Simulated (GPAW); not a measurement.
# CdI2 (P-3m1): G0W0 on several meshes in GPAW

How does the mesh move the gap of CdI2 (P-3m1)?

Calculated with GPAW 26.7.0; PBE and many-body steps on it, plane waves.

**1. Set-up**

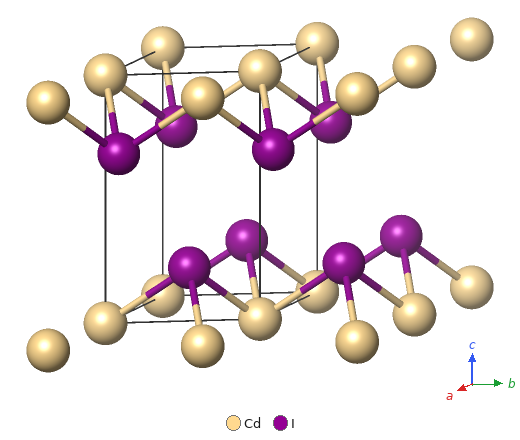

The cell as given, slightly off an axis (cadmium orange, iodine purple). 2×2×1 cells are drawn. Bonds to atoms that aren't drawn are left out. Some periodic images of atoms are drawn too.

As a file:

```cif
data_structure
_symmetry_space_group_name_H-M 'P 1'
_symmetry_Int_Tables_number 1
_cell_length_a 4.2440
_cell_length_b 4.2440
_cell_length_c 6.8590
_cell_angle_alpha 90.000
_cell_angle_beta 90.000
_cell_angle_gamma 120.000
_cell_volume 106.99
loop_
_atom_site_label
_atom_site_type_symbol
_atom_site_fract_x
_atom_site_fract_y
_atom_site_fract_z
_atom_site_occupancy
Cd1 Cd 0.00000 0.00000 0.00000 1
I2 I 0.33333 0.66667 0.24920 1
I3 I 0.66667 0.33333 0.75080 1
```

The cell and positions come from the Crystallography Open Database and are kept as given unless a step says otherwise. Spin-orbit coupling is left out unless a step names it.

**2. Empty states on the mesh, 3×3×2 mesh, 370 bands**

This step: GPAW 26.7.0; DFT, PBE, plane waves, PAW.

The sums over transitions need many empty states on a uniform mesh; this step solves for them.

The input, run.py:

```python
import json
import numpy as np
from gpaw.mpi import world
from gpaw import GPAW

calc = GPAW('gs.gpw').fixed_density(kpts={'size': (3, 3, 2), 'gamma': True},
    parallel={'domain': 1, 'band': 1},
    txt='nscf.txt')
calc.diagonalize_full_hamiltonian(nbands=370)
calc.write('full.gpw', mode='all')
res = {}
kpts = calc.get_ibz_k_points()
res['kpts'] = kpts
res['eigenvalues'] = [calc.get_eigenvalues(kpt=k) for k in range(len(kpts))]
res['n_electrons'] = calc.get_number_of_electrons()

if world.rank == 0:
    with open('result.json', 'w') as f:
        json.dump(res, f, default=lambda x: x.tolist())
```

Run with:

```
$ mpirun -n 4 gpaw python run.py
```

Numbers of over 12 decimals in the logs are rounded to 6 here.

The log of the run:

```text
Diagonalizing LCAO Hamiltonian
Converting LCAO to pw mode
convergence criteria:
- Maximum integral of absolute [eigenst]ate change: 4e-08 eV^2 / valence electron
maximum number of iterations: 100

SCF iterations
|iter     |     time |      energy | eigst |  dens |
|iter:   1|  |             | +0.37 |       |
|iter:   2|  |             | -0.61 |       |
|iter:   3|  |             | -1.99 |       |
|iter:   4|  |             | -3.36 |       |
|iter:   5|  |             | -4.47 |       |
|iter:   6|  |             | -5.78 |       |
|iter:   7|  |             | -6.89 |       |
|iter:   8|  |             | -7.57c|       |
SCF steps: 8
  __  _  _
 | _ |_)|_||  |
 |__||  | ||/\| - 26.7.0

Input parameters:
  mode=PW(ecut=450.000000),
  convergence={'density': 1e-06, 'bands': -3},
  gpts=array([21, 21, 35]),
  kpts=MonkhorstPack(size=(3, 3, 2), gamma=True),
  maxiter=100,
  nbands=20,
  occupations=Occupations(name='fermi-dirac', width=0.001, fixmagmom=False),
  parallel={'domain': 1, 'band': 1},
  xc=XC(name='PBE')
Matrix size: 2321x2321
# Writing to full.gpw (mode='all')
  [... matrices ...]

timing:  # [seconds]
  Total: 32.566  # ━━━━━━━━━━━━━━━━━━━━━━━━━━━━━━━━━━━━━━━━━━━━━━━━━━━━━━━━━━
```

Elapsed: 37 s, on 4 MPI ranks of Arm Neoverse V1, shared host; peak memory 2 GiB.

This step gave:

| Quantity | Value |
| --- | --- |
| gap | 2.504 eV |
| k of the valence top | 0, 0, 0.5 |
| k of the conduction bottom | 0, 0, 0 |
| least direct gap | 2.637 eV |
| k points computed | 6 |
| lowest point of the top converged band, above the valence top | 122.2746 eV |

On this mesh the gap is 2.504 eV.

**3. 3×3×2**

Now the one-shot GW correction: screening in the RPA, then the self-energy of the levels asked for.

This step: G0W0 on PBE, plane waves, PAW.

The input, run.py:

```python
import json
import numpy as np
from gpaw.mpi import world
from gpaw.response.g0w0 import G0W0

gw = G0W0('full.gpw',
    filename='gw',
    kpts=[0, 1],
    bands=(11, 15),
    ecut=39,
    nbands=59,
    integrate_gamma='WS',
    ppa=True)
gw.calculate()
res = {mode: {k: v for k, v in r.items() if k != 'sigma_eskwn'}
       for mode, r in gw.all_results.items()}

if world.rank == 0:
    with open('result.json', 'w') as f:
        json.dump(res, f, default=lambda x: x.tolist())
```

Run with:

```
$ mpirun -n 4 gpaw python run.py
```

The log of the run:

```text
Using integrator: PointIntegrator
FrequencyGridDescriptor(from 0.000+0.000j to 0.000+27.211j eV, 2 points)
Nonperiodic BCs:  [False False False]
Using integrator: PointIntegrator
FrequencyGridDescriptor(from 0.000+0.000j to 0.000+27.211j eV, 2 points)
Nonperiodic BCs:  [False False False]
  ___  _ _ _
 |   || | | |
 | | || | | |
 |__ ||_____|
 |___|

BZ k-points: Symmetries present (total): 12

  [... matrices ...]
18 k-points: 3 x 3 x 2 Monkhorst-Pack grid + [0.000000,0.000000,1/4]
6 k-points in the irreducible part of the Brillouin zone
       k-points in crystal coordinates                weights
   0:     0.00000000    0.00000000    0.00000000          1/18
   1:     0.00000000    0.00000000    0.50000000          1/18
   2:     0.33333333    0.00000000    0.00000000          6/18
   3:     0.33333333    0.00000000    0.50000000          6/18
   4:     0.33333333    0.33333333    0.00000000          2/18
   5:     0.33333333    0.33333333    0.50000000          2/18

Distributing spins, k-points and bands (1 x 2 x 4) over 4 processes
Number of blocks: 1

Quasi particle states:
k-points (IBZ indices): [0, 1]
Band range: (11, 15)
  [... matrices ...]
Computational parameters:
Plane wave cut-off: 39 eV
Number of bands: 59
Coulomb cutoff: None
Broadening: 0.1 eV

fxc modes: GW
Kernel: RPA
Using Godby-Needs plasmon-pole approximation:
  Fitting energy: i*E0, E0 = 1.000 Hartree
Summing all q:

Calculating screened Coulomb potential
No Coulomb truncation
FrequencyGridDescriptor(from 0.000+0.000j to 0.000+27.211j eV, 2 points)
Removing empty qpoint cache files...

Calculating chi0 body with:
    Ground state adapter containing:
    Number of spins: 1
    Number of kpoints: 18
    Number of irreducible kpoints: 6
    Number of completely occupied states: 13
    Number of partially occupied states: 13
    Occupied states memory: 3.061752 M / cpu

    Linear response parametrization:
    q_c: [0.0, 0.0, 0.0]
    Number of frequency points: 2
    Planewave cutoff: 39.0
    Number of bands: 59
    Number of planewaves: 55
    Broadening (eta): 1e-06
    comm.size: 4
    kncomm.size: 4
    blockcomm.size: 1

    Memory estimate of potentially large arrays:
        chi0_wGG: 0.092316 M / cpu
Integrating chi0 body.

Symmetries of q_c:
    Direct symmetries (Uq -> q): 12
    Indirect symmetries (TUq -> q): 0
In total 12 allowed symmetries.

  [... matrices ...]
6 groups of equivalent kpoints. 66.666667% reduction.

Integral kind: response function
Integrating chi0 head and wings.

Symmetries of q_c:
    Direct symmetries (Uq -> q): 12
    Indirect symmetries (TUq -> q): 0
In total 12 allowed symmetries.

  [... matrices ...]
6 groups of equivalent kpoints. 66.666667% reduction.

Integral kind: response function wings

Calculating chi0 body with:
    Ground state adapter containing:
    Number of spins: 1
    Number of kpoints: 18
    Number of irreducible kpoints: 6
    Number of completely occupied states: 13
    Number of partially occupied states: 13
    Occupied states memory: 3.061752 M / cpu

[... the further q-points ...]

Results:
f:      Occupation numbers
eps:     KS-eigenvalues [eV]
vxc:     KS vxc [eV]
exx:     Exact exchange [eV]
sigma:   Self-energies [eV]
dsigma:  Self-energy derivatives
Z:       Renormalization factors
qp:      QP-energies [eV]

k-point 0 (0): (0.000, 0.000, 0.000)                GW
band       f     eps     vxc     exx   sigma  dsigma       Z      qp
                                                                   GW
  11   1.000   2.746 -16.015 -18.843   2.471  -0.246   0.802   2.459
  12   1.000   2.758 -15.114 -17.773   2.387  -0.246   0.803   2.540
  13   0.000   5.396 -13.292  -9.172  -2.889  -0.215   0.823   6.410
  14   0.000   7.359  -9.936  -5.792  -3.312  -0.212   0.825   8.046

k-point 1 (1): (0.000, 0.000, 0.500)                GW
band       f     eps     vxc     exx   sigma  dsigma       Z      qp
                                                                   GW
  11   1.000   2.892 -16.234 -19.005   2.451  -0.244   0.804   2.635
  12   1.000   2.892 -16.234 -19.005   2.451  -0.244   0.804   2.635
  13   0.000   6.519 -14.884 -10.473  -2.865  -0.226   0.816   7.781
  14   0.000   7.413 -10.297  -6.073  -3.338  -0.213   0.825   8.144
```

The job ended after 9.8 s (4 MPI ranks; peak memory 1.2 GiB).

Numbers from this step:

```
G0W0 gap on the points computed              : 3.775 eV
least direct G0W0 gap on the computed points : 3.870 eV
Z at the valence top                         : 0.8037
Z at the conduction bottom                   : 0.8233
starting gap on the mesh                     : 2.504 eV
k of the valence top                         : 0, 0, 0.5
k of the conduction bottom                   : 0, 0, 0
```

The gap on the mesh goes from 2.50 eV to 3.78 eV, a correction of +1.27 eV.

**4. Empty states on the mesh, 3×3×4 mesh, 69 bands**

This step: DFT, PBE, plane waves, PAW.

The input, run.py:

```python
import json
import numpy as np
from gpaw.mpi import world
from gpaw import GPAW

calc = GPAW('gs.gpw').fixed_density(kpts={'size': (3, 3, 4), 'gamma': True},
    nbands=80,
    convergence={'bands': 69},
    txt='nscf.txt')
calc.write('full.gpw', mode='all')
res = {}
kpts = calc.get_ibz_k_points()
res['kpts'] = kpts
res['eigenvalues'] = [calc.get_eigenvalues(kpt=k) for k in range(len(kpts))]
res['n_electrons'] = calc.get_number_of_electrons()

if world.rank == 0:
    with open('result.json', 'w') as f:
        json.dump(res, f, default=lambda x: x.tolist())
```

Run with:

```
$ mpirun -n 4 gpaw python run.py
```

The log of the run:

```text
Diagonalizing LCAO Hamiltonian
Converting LCAO to pw mode
convergence criteria:
- Maximum integral of absolute [eigenst]ate change: 4e-08 eV^2 / valence electron
maximum number of iterations: 100

SCF iterations
|iter     |     time |      energy | eigst |  dens |
|iter:   1|  |             | +3.75 |       |
|iter:   2|  |             | +2.49 |       |
|iter:   3|  |             | +1.41 |       |
[...]
|iter:  14|  |             | -6.41 |       |
|iter:  15|  |             | -6.93 |       |
|iter:  16|  |             | -7.40c|       |
SCF steps: 16
  __  _  _
 | _ |_)|_||  |
 |__||  | ||/\| - 26.7.0

Input parameters:
  mode=PW(ecut=450.000000),
  convergence={'bands': 69},
  gpts=array([21, 21, 35]),
  kpts=MonkhorstPack(size=(3, 3, 4), gamma=True),
  maxiter=100,
  nbands=80,
  occupations=Occupations(name='fermi-dirac', width=0.001, fixmagmom=False),
  parallel={},
  xc=XC(name='PBE')
# Writing to full.gpw (mode='all')
  [... matrices ...]

timing:  # [seconds]
  Total: 0.062  # ━━━━━━━━━━━━━━━━━━━━━━━━━━━━━━━━━━━━━━━━━━━━━━━━━━━━━━━━━━━
```

Run time: 21 s. Hardware: 4 MPI ranks; peak memory 0.69 GiB; 82 s of CPU time.

This step gave:

```yaml
gap: 2.504 eV
k_of_the_valence_top: 0, 0, 0.5
k_of_the_conduction_bottom: 0, 0, 0
least_direct_gap: 2.637 eV
k_points_computed: 10
lowest_point_of_the_top_converged_band_above_the_valence_top: 34.16 eV
```

On this mesh the gap is 2.504 eV.

**5. 3×3×4**

This step: G0W0 on PBE, plane waves, PAW.

The input, run.py:

```python
import json
import numpy as np
from gpaw.mpi import world
from gpaw.response.g0w0 import G0W0

gw = G0W0('full.gpw',
    filename='gw',
    kpts=[0, 2],
    bands=(11, 15),
    ecut=39,
    nbands=59,
    integrate_gamma='WS',
    ppa=True)
gw.calculate()
res = {mode: {k: v for k, v in r.items() if k != 'sigma_eskwn'}
       for mode, r in gw.all_results.items()}

if world.rank == 0:
    with open('result.json', 'w') as f:
        json.dump(res, f, default=lambda x: x.tolist())
```

Run with:

```
$ mpirun -n 4 gpaw python run.py
```

The log of the run:

```text
Using integrator: PointIntegrator
FrequencyGridDescriptor(from 0.000+0.000j to 0.000+27.211j eV, 2 points)
Nonperiodic BCs:  [False False False]
Using integrator: PointIntegrator
FrequencyGridDescriptor(from 0.000+0.000j to 0.000+27.211j eV, 2 points)
Nonperiodic BCs:  [False False False]
  ___  _ _ _
 |   || | | |
 | | || | | |
 |__ ||_____|
 |___|

BZ k-points: Symmetries present (total): 12

  [... matrices ...]
36 k-points: 3 x 3 x 4 Monkhorst-Pack grid + [0.000000,0.000000,1/8]
10 k-points in the irreducible part of the Brillouin zone
       k-points in crystal coordinates                weights
   0:     0.00000000    0.00000000    0.00000000          1/36
   1:     0.00000000    0.00000000    0.25000000          2/36
   2:     0.00000000    0.00000000    0.50000000          1/36
[...]
8:     0.33333333    0.33333333    0.25000000          4/36
   9:     0.33333333    0.33333333    0.50000000          2/36

Distributing spins, k-points and bands (1 x 2 x 4) over 4 processes
Number of blocks: 1

Quasi particle states:
k-points (IBZ indices): [0, 2]
Band range: (11, 15)
  [... matrices ...]
Computational parameters:
Plane wave cut-off: 39 eV
Number of bands: 59
Coulomb cutoff: None
Broadening: 0.1 eV

fxc modes: GW
Kernel: RPA
Using Godby-Needs plasmon-pole approximation:
  Fitting energy: i*E0, E0 = 1.000 Hartree
Summing all q:

Calculating screened Coulomb potential
No Coulomb truncation
FrequencyGridDescriptor(from 0.000+0.000j to 0.000+27.211j eV, 2 points)
Removing empty qpoint cache files...

Calculating chi0 body with:
    Ground state adapter containing:
    Number of spins: 1
    Number of kpoints: 36
    Number of irreducible kpoints: 10
    Number of completely occupied states: 13
    Number of partially occupied states: 13
[...]
q_c: [0.0, 0.0, 0.0]
    Number of frequency points: 2
    Planewave cutoff: 39.0
    Number of bands: 59
    Number of planewaves: 55
    Broadening (eta): 1e-06
    comm.size: 4
    kncomm.size: 4
    blockcomm.size: 1

    Memory estimate of potentially large arrays:
        chi0_wGG: 0.092316 M / cpu
Integrating chi0 body.

Symmetries of q_c:
    Direct symmetries (Uq -> q): 12
    Indirect symmetries (TUq -> q): 0
In total 12 allowed symmetries.

  [... matrices ...]
10 groups of equivalent kpoints. 72.222222% reduction.

Integral kind: response function
Integrating chi0 head and wings.

Symmetries of q_c:
    Direct symmetries (Uq -> q): 12
    Indirect symmetries (TUq -> q): 0
In total 12 allowed symmetries.

  [... matrices ...]
10 groups of equivalent kpoints. 72.222222% reduction.

Integral kind: response function wings

Calculating chi0 body with:
    Ground state adapter containing:
    Number of spins: 1
    Number of kpoints: 36
    Number of irreducible kpoints: 10
    Number of completely occupied states: 13
    Number of partially occupied states: 13
    Occupied states memory: 3.061752 M / cpu

[... the further q-points ...]

Results:
f:      Occupation numbers
eps:     KS-eigenvalues [eV]
vxc:     KS vxc [eV]
exx:     Exact exchange [eV]
sigma:   Self-energies [eV]
dsigma:  Self-energy derivatives
Z:       Renormalization factors
qp:      QP-energies [eV]

k-point 0 (0): (0.000, 0.000, 0.000)                GW
band       f     eps     vxc     exx   sigma  dsigma       Z      qp
                                                                   GW
  11   1.000   2.746 -16.015 -18.845   2.456  -0.244   0.804   2.445
  12   1.000   2.758 -15.114 -17.718   2.327  -0.243   0.804   2.535
  13   0.000   5.396 -13.292  -9.231  -2.819  -0.212   0.825   6.421
[...]
k-point 1 (2): (0.000, 0.000, 0.500)                GW
band       f     eps     vxc     exx   sigma  dsigma       Z      qp
                                                                   GW
[...]
13   0.000   6.519 -14.884 -10.462  -2.858  -0.223   0.818   7.798
  14   0.000   7.413 -10.297  -6.078  -3.316  -0.209   0.827   8.160
```

It took 19 s on 4 MPI ranks; peak memory 1.1 GiB.

This step gave:

```
G0W0 gap on the points computed              : 3.799 eV
least direct G0W0 gap on the computed points : 3.886 eV
Z at the valence top                         : 0.8049
Z at the conduction bottom                   : 0.8251
starting gap on the mesh                     : 2.504 eV
k of the valence top                         : 0, 0, 0.5
k of the conduction bottom                   : 0, 0, 0
```

Against G0W0 in GPAW (3×3×2 mesh, 59 bands, screening to 39 eV, Godby-Needs plasmon pole), the gap moves by +0.024 eV.

**6. The runs together**

Times are wall times on 4 MPI ranks of Arm Neoverse V1, shared host, good to a factor of about two.

| run | mesh | bands | screening cutoff (eV) | DFT gap (eV) | gap on the mesh (eV) | direct (eV) | time |
| --- | --- | --- | --- | --- | --- | --- | --- |
| 3×3×2 | 3×3×2 | 59 | 39 | 2.504 | 3.775 | 3.870 | 9.8 s |
| 3×3×4 | 3×3×4 | 59 | 39 | 2.504 | 3.799 | 3.886 | 19 s |

**7. Summary of results**

| Quantity | Value |
| --- | --- |
| 3×3×2 | 3.775 eV |
| 3×3×4 | 3.799 eV |
| known limits | not at the basis limit; no spin-orbit coupling; coarse k mesh |

In words: 3×3×4: +0.024 eV against 3×3×2. Bands and cutoff are finite, so the gap is not at the basis limit. The miss can reach some tenths of an eV and take either sign; the mesh is an error of its own. These stock PAW sets were not made for GW; the filled d or f shell of I lies in the frozen core, which bears on start and correction. In the G0W0 runs levels were corrected at 2 k points alone, so a gap called «on the mesh» is the least over those, and an edge elsewhere would be missed. A denser mesh or path gives a starting gap of 2.40 eV: the GW mesh misses a band edge, so its gaps are not the fundamental one. The 3×3×2 mesh is coarse for this cell, which bears on the long-range parts of exchange and screening. Mesh or cutoff lie under what a gap needs, so these runs test behaviour and cost; their gaps are not to be quoted. The many-body steps are scalar-relativistic: spin-orbit coupling is not in them.

[Paths, hosts, dates, memory and timing lines, banners, echoed tables and standing remarks are left out of the program output.]

[Logs are printed without paths, hosts, clocks, repeated set-up lines and the standing remarks that a program may print on its own settings, such as how far it seeks lower states.]

[Runs of the session that timed out or met a known fault of the program may be left out.]

[Hosts, paths, dates, database ids (printed as entryN), source tags and the programs' standing remarks are cut or masked in the printed files.]
